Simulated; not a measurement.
Consider LiMnO2 (C2/m).

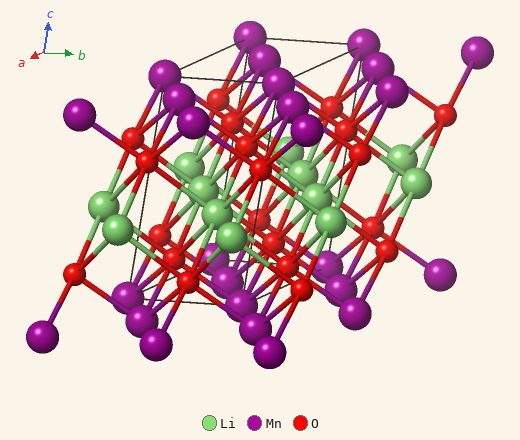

The structure (lithium green, manganese purple, oxygen red). 2×2×1 conventional cells are drawn. Some periodic images of atoms are drawn too.

```yaml
crystal:
  lattice:
    - [1.95366, -0.03322, -2.35719]
    - [-0.03322, 1.95366, -2.35719]
    - [2.10909, 2.10909, 4.45079]
  atoms:
    - { symbol: Li, position: [0.50000, 0.50000, 0.50000] }
    - { symbol: Mn, position: [0.00000, 0.00000, 0.00000] }
    - { symbol: O, position: [0.72637, 0.72637, 0.23377] }
    - { symbol: O, position: [0.27363, 0.27363, 0.76623] }
```

The cell and positions are those that the Materials Project relaxed with its own functionals (PBE, PBE+U or r2SCAN), kept fixed. The program's search for lower electronic states was switched off, so nothing shows that the state found is the lowest. PAW set soft_2, made with PBE.

A constrained-RPA run (non-magnetic LDA; Mn t2g + anion p, bands v8 to c1, 8×8×4 mesh, medium accuracy) builds 9 functions on bands 7.6 eV wide, with 16.0 electrons in the window. The bare on-site interaction is 20.1 eV and the bare J 0.74 eV.

Q: Estimate U, U′ and J.

On the Mn t2g shell, U = 2.24 eV (11 % of the bare value), U′ = 1.23 eV, J = 0.49 eV.

The parent state is non-magnetic and the interaction static (zero frequency); U depends on the window and the orbitals, so it belongs to this model alone. A window that holds the anion p bands defines a model with explicit ligands; its U belongs to that model and is not the U of DFT+U.

Run time: 20 min on 8 threads of Arm Neoverse V2, shared host (SCF and constrained RPA, LDA, LiMnO2, 4 atoms, k-mesh 8×8×8, cutoff 420 eV, screening k-mesh 8×8×4).

[Paths, hosts, dates, memory and timing lines, banners, echoed tables and standing remarks are left out of the program output.]

[Logs are printed without paths, hosts, clocks, repeated set-up lines and the standing remarks that a program may print on its own settings, such as how far it seeks lower states.]

[Runs of the session that timed out or met a known fault of the program may be left out.]

[Hosts, paths, dates, database ids (printed as entryN), source tags and the programs' standing remarks are cut or masked in the printed files.]
